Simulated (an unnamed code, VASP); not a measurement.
**Cr2FeS4 (Daubreelite) in two plane-wave programs**

One calculation is typed for both programs; each brings its own data sets and cutoff. How far apart do they land?

Method: plane waves, with VASP 6.6.1 beside it; single point at PBE, DFT+U, in the unnamed code.

In doubt: warnings of the run leave room for a lower electronic state, so energies may not be the lowest and differences between runs may mislead.

## 1. The structure

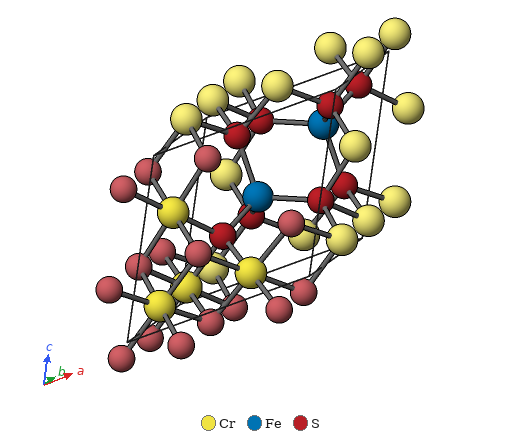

The cell as given, slightly off an axis (chromium yellow, iron blue, sulfur red). Some periodic images of atoms are drawn too.

## 2. VASP: single point, PBE, DFT+U

A single point gives forces, pressure and levels at one fixed geometry, so differences don't come from the geometry; what else differs is listed under the comparison.

Lines of VASP's logs that name or quote its potential files are left out.

Contents of INCAR:

```
SYSTEM = Cr2FeS4
PREC = Normal
ENCUT = 350
EDIFF = 1E-06
NELM = 150
ISMEAR = -1
SIGMA = 0.05
LREAL = .FALSE.
ALGO = Normal
GGA = PE
NBANDS = 78
ISPIN = 2
MAGMOM = 3 3 3 -3 -4 -4 0 0 0 0 0 0 0 0
LDAU = .TRUE.
LDAUTYPE = 2
LDAUL = 2 2 -1
LDAUU = 3.5 4.5 0
LDAUJ = 0 0 0
LDAUPRINT = 1
LASPH = .TRUE.
LMAXMIX = 4
LORBIT = 11
LWAVE = .FALSE.
LCHARG = .FALSE.
KPAR = 4
AMIX = 0.2
BMIX = 1E-04
AMIX_MAG = 0.8
BMIX_MAG = 1E-04
```

Contents of POSCAR:

```
Cr2FeS4
1.0
    0.0000000000      4.9881500000      4.9881500000
    4.9881500000      0.0000000000      4.9881500000
    4.9881500000      4.9881500000      0.0000000000
Cr Fe S
4 2 8
Direct
    0.1250000000      0.1250000000      0.1250000000
    0.6250000000      0.1250000000      0.1250000000
    0.1250000000      0.1250000000      0.6250000000
    0.1250000000      0.6250000000      0.1250000000
    0.7500000000      0.7500000000      0.7500000000
    0.5000000000      0.5000000000      0.5000000000
    0.8845400000      0.8845400000      0.8845400000
    0.9036200000      0.3654600000      0.3654600000
    0.8845400000      0.8845400000      0.3463800000
    0.3654600000      0.9036200000      0.3654600000
    0.3463800000      0.8845400000      0.8845400000
    0.3654600000      0.3654600000      0.3654600000
    0.8845400000      0.3463800000      0.8845400000
    0.3654600000      0.3654600000      0.9036200000
```

Contents of KPOINTS:

```
Automatic mesh
0
Gamma
4 4 4
0 0 0
```

Potentials, in the order of the species: Cr_pv, Fe and S (PBE family, release 64).

The run is started by

```
$ mpirun -np 4 vasp_std
```

Numbers of over 12 decimals in the logs are rounded to 6 here.

Output:

```text
[banner, memory and clock lines left out]
running    4 mpi-ranks, on    1 nodes
 distrk:  each k-point on    1 cores,    4 groups
 distr:  one band on    1 cores,    1 groups

 POSCAR found type information on POSCAR CrFeS
 POSCAR found :  3 types and      14 ions
 LDA part: xc-table for (Slater+PW92), standard interpolation
 POSCAR, INCAR and KPOINTS ok, starting setup
 FFT: planning ... GRIDC
 FFT: planning ... GRID_SOFT
 FFT: planning ... GRID
 WAVECAR not read
 entering main loop
       N       E                     dE             d eps       ncg     rms          rms(c)
DAV:   1     0.104757539435E+04    0.10476E+04   -0.43587E+04  4656   0.109E+03
DAV:   2     0.477061039360E+02   -0.99987E+03   -0.94542E+03  4202   0.349E+02
DAV:   3    -0.821227269770E+02   -0.12983E+03   -0.12389E+03  5248   0.130E+02
DAV:   4    -0.892566956685E+02   -0.71340E+01   -0.70767E+01  5114   0.335E+01
DAV:   5    -0.895515056956E+02   -0.29481E+00   -0.29454E+00  5762   0.683E+00    0.358E+01
DAV:   6    -0.803866757618E+02    0.91648E+01   -0.43658E+01  5604   0.569E+01    0.292E+01
DAV:   7    -0.815686314908E+02   -0.11820E+01   -0.10733E+01  5622   0.225E+01    0.208E+01
DAV:   8    -0.817584868944E+02   -0.18986E+00   -0.22336E+00  5758   0.139E+01    0.173E+01
DAV:   9    -0.818909974713E+02   -0.13251E+00   -0.80004E-01  5718   0.102E+01    0.961E+00
DAV:  10    -0.820714577300E+02   -0.18046E+00   -0.46100E-01  5716   0.452E+00    0.260E+00
DAV:  11    -0.821146015525E+02   -0.43144E-01   -0.10099E-01  4882   0.212E+00    0.127E+00
DAV:  12    -0.821386959859E+02   -0.24094E-01   -0.16776E-02  5992   0.844E-01    0.826E-01
DAV:  13    -0.821547312134E+02   -0.16035E-01   -0.90219E-03  5770   0.613E-01    0.619E-01
DAV:  14    -0.821714703395E+02   -0.16739E-01   -0.89946E-03  6008   0.753E-01    0.454E-01
[...]
DAV:  20    -0.821889581680E+02   -0.29178E-03   -0.37925E-04  5728   0.125E-01    0.459E-02
DAV:  21    -0.821891514570E+02   -0.19329E-03   -0.49273E-04  5832   0.152E-01    0.300E-02
DAV:  22    -0.821892364333E+02   -0.84976E-04   -0.29447E-04  5760   0.978E-02    0.198E-02
DAV:  23    -0.821892661434E+02   -0.29710E-04   -0.41113E-05  5482   0.319E-02    0.153E-02
DAV:  24    -0.821892726005E+02   -0.64570E-05   -0.19512E-05  5344   0.317E-02    0.107E-02
DAV:  25    -0.821892758939E+02   -0.32935E-05   -0.11175E-05  4968   0.189E-02    0.434E-03
DAV:  26    -0.821892771963E+02   -0.13024E-05   -0.15129E-06  3400   0.666E-03    0.260E-03
DAV:  27    -0.821892774276E+02   -0.23128E-06   -0.23065E-07  2496   0.358E-03
   1 F= -.82189277E+02 E0= -.82152969E+02  d E =-.726163E-01  mag=    -1.9998
```

From OUTCAR (step 2):

```text
ion  position               nearest neighbor table
   1  0.125  0.125  0.125-   8 2.40   9 2.40  10 2.40  11 2.40  13 2.40  14 2.40
   2  0.625  0.125  0.125-   7 2.40  12 2.40  10 2.40   9 2.40  13 2.40  14 2.40
   3  0.125  0.125  0.625-   7 2.40  12 2.40  10 2.40  11 2.40   8 2.40  13 2.40
   4  0.125  0.625  0.125-   7 2.40  12 2.40   9 2.40  11 2.40   8 2.40  14 2.40
   5  0.750  0.750  0.750-   9 2.32  11 2.32  13 2.32   7 2.32
   6  0.500  0.500  0.500-   8 2.32  10 2.32  14 2.32  12 2.32
   7  0.885  0.885  0.885-   5 2.32   3 2.40   4 2.40   2 2.40
   8  0.904  0.365  0.365-   6 2.32   1 2.40   4 2.40   3 2.40
   9  0.885  0.885  0.346-   5 2.32   1 2.40   4 2.40   2 2.40
  10  0.365  0.904  0.365-   6 2.32   1 2.40   3 2.40   2 2.40
  11  0.346  0.885  0.885-   5 2.32   1 2.40   4 2.40   3 2.40
  12  0.365  0.365  0.365-   6 2.32   3 2.40   4 2.40   2 2.40
  13  0.885  0.346  0.885-   5 2.32   1 2.40   3 2.40   2 2.40
  14  0.365  0.365  0.904-   6 2.32   1 2.40   4 2.40   2 2.40

  LATTYP: Found a face centered cubic cell.
 ALAT       =     9.9763000000

 Subroutine GETGRP returns: Found 48 space group operations
 (whereof 24 operations were pure point group operations)

The static configuration has the point symmetry T_d .
 The point group associated with its full space group is O_h .

 Found     13 irreducible k-points:

   k-points           NKPTS =     13   k-points in BZ     NKDIM =     13   number of bands    NBANDS=     78

   dimension x,y,z NGX =    32 NGY =   32 NGZ =   32
   dimension x,y,z NGXF=    64 NGYF=   64 NGZF=   64

   ENCUT  =  350.0 eV  25.72 Ry    5.07 a.u.  10.76 10.76 10.76*2*pi/ulx,y,z

   NELECT =     112.0000    total number of electrons

 k-points in reciprocal lattice and weights: Automatic mesh
   0.00000000  0.00000000  0.00000000       0.016
   0.25000000  0.00000000  0.00000000       0.094
   0.00000000  0.25000000  0.00000000       0.031
   0.50000000  0.00000000  0.00000000       0.047
   0.00000000  0.50000000  0.00000000       0.016
   0.25000000  0.25000000  0.00000000       0.094
   0.50000000  0.25000000  0.00000000       0.094
   0.00000000  0.50000000  0.25000000       0.094
   0.25000000  0.00000000  0.50000000       0.188
  -0.25000000  0.25000000  0.00000000       0.094
   0.25000000  0.00000000 -0.25000000       0.094
   0.50000000  0.50000000  0.00000000       0.047
  -0.25000000  0.50000000  0.25000000       0.094

atom =   1  type =  1  l = 2

 onsite density matrix

spin component  1

  0.9096 -0.0012 -0.0086 -0.0014 -0.0022
 -0.0012  0.9096  0.0023 -0.0014 -0.0085
 -0.0086  0.0023  0.4039  0.0009 -0.0074
 -0.0014 -0.0014  0.0009  0.9088  0.0016
 -0.0022 -0.0085 -0.0074  0.0016  0.3954

spin component  2

  0.0349  0.0003 -0.0017  0.0007 -0.0002
  0.0003  0.0349  0.0007  0.0007 -0.0015
 -0.0017  0.0007  0.2126  0.0001  0.0040
  0.0007  0.0007  0.0001  0.0309  0.0001
 -0.0002 -0.0015  0.0040  0.0001  0.2172

 occupancies and eigenvectors

  o =  0.0306  v =  0.0000  0.0000  0.0000  0.0000  0.0000  0.1590  0.1590  0.0011 -0.9744  0.0020      0.0000  0.0000  0.0000  0.0000  0.0000  0.0000  0.0000  0.0000  0.0000  0.0000
  o =  0.0346  v =  0.0000  0.0000  0.0000  0.0000  0.0000  0.7071 -0.7071  0.0096 -0.0000 -0.0056      0.0000  0.0000  0.0000  0.0000  0.0000  0.0000  0.0000  0.0000  0.0000  0.0000
  o =  0.0354  v =  0.0000  0.0000  0.0000  0.0000  0.0000 -0.6890 -0.6890 -0.0036 -0.2248 -0.0062      0.0000  0.0000  0.0000  0.0000  0.0000  0.0000  0.0000  0.0000  0.0000  0.0000
  o =  0.2103  v =  0.0000  0.0000  0.0000  0.0000  0.0000  0.0079 -0.0079 -0.8660  0.0000  0.5000      0.0000  0.0000  0.0000  0.0000  0.0000  0.0000  0.0000  0.0000  0.0000  0.0000
  o =  0.2195  v =  0.0000  0.0000  0.0000  0.0000  0.0000 -0.0053 -0.0053  0.5000  0.0006  0.8660      0.0000  0.0000  0.0000  0.0000  0.0000  0.0000  0.0000  0.0000  0.0000  0.0000
  o =  0.3910  v =  0.0120  0.0120  0.4999 -0.0035  0.8659  0.0000  0.0000  0.0000  0.0000  0.0000      0.0000  0.0000  0.0000  0.0000  0.0000  0.0000  0.0000  0.0000  0.0000  0.0000
  o =  0.4080  v = -0.0125  0.0125 -0.8659 -0.0000  0.4999  0.0000  0.0000  0.0000  0.0000  0.0000      0.0000  0.0000  0.0000  0.0000  0.0000  0.0000  0.0000  0.0000  0.0000  0.0000
  o =  0.9067  v = -0.5206 -0.5206  0.0050 -0.6766  0.0087  0.0000  0.0000  0.0000  0.0000  0.0000      0.0000  0.0000  0.0000  0.0000  0.0000  0.0000  0.0000  0.0000  0.0000  0.0000
  o =  0.9106  v = -0.4783 -0.4783  0.0070  0.7364  0.0122  0.0000  0.0000  0.0000  0.0000  0.0000      0.0000  0.0000  0.0000  0.0000  0.0000  0.0000  0.0000  0.0000  0.0000  0.0000
  o =  0.9110  v = -0.7070  0.7070  0.0153  0.0000 -0.0089  0.0000  0.0000  0.0000  0.0000  0.0000      0.0000  0.0000  0.0000  0.0000  0.0000  0.0000  0.0000  0.0000  0.0000  0.0000

atom =   2  type =  1  l = 2

 onsite density matrix

spin component  1

  0.9088  0.0014  0.0019 -0.0014  0.0000
  0.0014  0.9096  0.0062  0.0012 -0.0063
  0.0019  0.0062  0.3911 -0.0062  0.0000
[...]
o =  0.9680  v =  0.0000  0.0000  0.0000  0.0000  0.0000  0.4534  0.3584 -0.0467  0.8118 -0.0696      0.0000  0.0000  0.0000  0.0000  0.0000  0.0000  0.0000  0.0000  0.0000  0.0000

 average (electrostatic) potential at core
       1 -71.0564       2 -71.0565       3 -71.0565       4 -71.1388       5 -44.5227
       6 -44.5227       7 -85.7188       8 -85.7188       9 -85.7188      10 -85.7112
      11 -85.7188      12 -85.7188      13 -85.7112      14 -85.7188

 E-fermi :   5.5504

 spin component 1
 k-point     1 :       0.0000    0.0000    0.0000
  band No.  band energies     occupation
    ...
     51       4.5478      1.00000
     52       4.5673      1.00000
     53       4.5675      1.00000
     54       5.2337      0.99823
     55       5.2350      0.99818
     56       5.5753      0.37827
     57       5.5767      0.37155
     58       6.7753      0.00000
     59       7.0063      0.00000
     60       7.0071      0.00000
    ...

 k-point     2 :       0.2500    0.0000    0.0000
  band No.  band energies     occupation
    ...
     52       4.3704      1.00000
     53       4.3998      1.00000
     54       5.4263      0.92290
     55       5.5286      0.60749
     56       5.5463      0.52081
     57       5.6005      0.26868
     58       6.8993      0.00000
     59       7.0730      0.00000
     60       7.0841      0.00000
     61       7.3889      0.00000
    ...

 k-point     3 :       0.0000    0.2500    0.0000
  band No.  band energies     occupation
    ...
     51       4.0530      1.00000
     52       4.3389      1.00000
     53       4.3393      1.00000
     54       5.4319      0.91452
     55       5.4332      0.91260
     56       5.5758      0.37570
     57       5.5771      0.36994
     58       6.9410      0.00000
     59       7.1993      0.00000
     60       7.2000      0.00000
    ...

 k-point     4 :       0.5000    0.0000    0.0000
  band No.  band energies     occupation
    ...
     51       3.9547      1.00000
     52       4.1680      1.00000
     53       4.1853      1.00000
     54       5.3869      0.96340
     55       5.4999      0.73308
     56       5.8570      0.00217
     57       5.8813      0.00133
     58       7.0363      0.00000
     59       7.0364      0.00000
     60       7.0545      0.00000
    ...

 k-point     5 :       0.0000    0.5000    0.0000
  band No.  band energies     occupation
    ...
     51       3.9248      1.00000
     52       4.1109      1.00000
     53       4.1112      1.00000
     54       5.3850      0.96476
     55       5.3862      0.96393
     56       5.8436      0.00283
     57       5.8447      0.00277
     58       7.1931      0.00000
     59       7.1938      0.00000
     60       7.1969      0.00000
    ...

 k-point     6 :       0.2500    0.2500    0.0000
  band No.  band energies     occupation
    ...
     51       3.8386      1.00000
     52       4.4773      1.00000
     53       4.5503      1.00000
     54       5.3735      0.97179
     55       5.4108      0.94232
     56       5.5903      0.31056
     57       5.5980      0.27885
     58       6.6971      0.00000
     59       6.7302      0.00000
     60       7.1052      0.00000
    ...

  Total        8.1869524      8.1869524      8.1869524      0.2829156      0.2829156     -0.2829156
  in kB       52.8426195     52.8426195     52.8426195      1.8260768      1.8260768     -1.8260768
  external PRESSURE =      52.8426195 kB  Pullay stress =       0.0000000 kB

  energy-cutoff  :      350.00
  volume of cell :      248.23
      direct lattice vectors                 reciprocal lattice vectors
     0.000000000  4.988150000  4.988150000    -0.100237563  0.100237563  0.100237563
     4.988150000  0.000000000  4.988150000     0.100237563 -0.100237563  0.100237563
     4.988150000  4.988150000  0.000000000     0.100237563  0.100237563 -0.100237563

 POSITION                                       TOTAL-FORCE (eV/Angst)
 -----------------------------------------------------------------------------------
      1.24704      1.24704      1.24704         0.000000      0.000000      0.000000
      1.24704      3.74111      3.74111         0.000000      0.000000      0.000000
      3.74111      3.74111      1.24704         0.000000      0.000000      0.000000
      3.74111      1.24704      3.74111         0.000000      0.000000      0.000000
      7.48222      7.48222      7.48222         0.011078     -0.011078      0.011078
      4.98815      4.98815      4.98815        -0.011078      0.011078     -0.011078
      8.82444      8.82444      8.82444        -0.177658     -0.251161     -0.177658
      3.64594      6.33036      6.33036         0.177658     -0.177658     -0.251161
      6.14001      6.14001      8.82444         0.251161      0.177658     -0.177658
      6.33036      3.64594      6.33036        -0.111214      0.111214     -0.111214
      8.82444      6.14001      6.14001        -0.177658      0.177658      0.251161
      3.64594      3.64594      3.64594         0.177658      0.251161      0.177658
      6.14001      8.82444      6.14001         0.111214     -0.111214      0.111214
      6.33036      6.33036      3.64594        -0.251161     -0.177658      0.177658
 -----------------------------------------------------------------------------------
    total drift:                                0.000000      0.000000      0.000000

  FREE ENERGIE OF THE ION-ELECTRON SYSTEM (eV)
  ---------------------------------------------------
  free  energy   TOTEN  =       -82.1892774276 eV

  energy  without entropy=      -82.1166611334  energy(sigma->0) =      -82.15296928

 total charge
# of ion       s       p       d       tot
------------------------------------------
    1        0.290   6.290   4.032  10.611
    2        0.290   6.290   4.032  10.611
    3        0.290   6.290   4.032  10.611
    4        0.290   6.292   4.021  10.604
    5        0.378   0.415   6.072   6.865
    6        0.378   0.415   6.072   6.865
    7        1.324   2.460   0.000   3.783
    8        1.324   2.460   0.000   3.783
    9        1.324   2.460   0.000   3.783
   10        1.323   2.459   0.000   3.783
   11        1.324   2.460   0.000   3.783
   12        1.324   2.460   0.000   3.783
   13        1.323   2.459   0.000   3.783
   14        1.324   2.460   0.000   3.783
--------------------------------------------------
tot         12.503  45.667  28.260  86.431

 magnetization (x)
# of ion       s       p       d       tot
------------------------------------------
    1        0.031   0.027   2.989   3.047
    2        0.031   0.027   2.989   3.047
    3        0.031   0.027   2.989   3.047
    4       -0.021  -0.035  -3.003  -3.059
    5       -0.026  -0.048  -3.521  -3.595
    6       -0.026  -0.048  -3.521  -3.595
    7       -0.006  -0.068   0.000  -0.074
    8       -0.006  -0.068   0.000  -0.074
    9       -0.006  -0.068   0.000  -0.074
   10       -0.011  -0.127   0.000  -0.138
   11       -0.006  -0.068   0.000  -0.074
   12       -0.006  -0.068   0.000  -0.074
   13       -0.011  -0.127   0.000  -0.138
   14       -0.006  -0.068   0.000  -0.074
--------------------------------------------------
tot         -0.040  -0.713  -1.078  -1.831

[... 6 further parts left out ...]
```

The run ends at a pressure of 5.28 GPa, with forces up to 0.36 eV/Å.

[end of part 1 of 2]

[Lines on the potential files, build, host, timing and source positions are cut from VASP's logs without a mark.]

[Logs are printed without paths, hosts, clocks, repeated set-up lines and the standing remarks that a program may print on its own settings, such as how far it seeks lower states.]

[Hosts, paths, dates, database ids (printed as entryN), source tags and the programs' standing remarks are cut or masked in the printed files.]
